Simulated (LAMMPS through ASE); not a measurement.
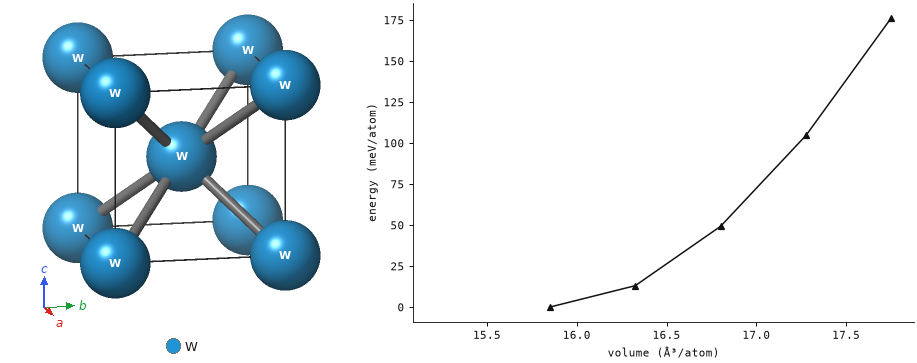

Plotted: energy against volume for W, space group Im-3m (No. 229). The conventional cell is drawn beside the plot.

Cell as given: a = 3.165 Å, b = 3.165 Å, c = 3.165 Å, α = 90.00°, β = 90.00°, γ = 90.00°; 2 atoms.

Method: interatomic potential or force field; energies at scaled volumes of the given cell, shape and fractions fixed unless a setting frees them, counted from the fit's minimum, third-order Birch-Murnaghan fit (LAMMPS through ASE ASE 3.29.0, LAMMPS 22 Jul 2025 update 4).

- method: EAM
- potentials: W_zhou.eam.alloy

The points at volume 15.22 Å³/atom and 15.53 Å³/atom are left out of the plot. What values does the calculation give there?

```json
{"volume (Å³/atom)": "15.22", "energy (meV/atom)": "26"}
{"volume (Å³/atom)": "15.53", "energy (meV/atom)": "6"}
```

Run time: the LAMMPS through ASE run behind this took 1.4 s of wall time on one thread of Arm Neoverse V1. The host was shared with other jobs.
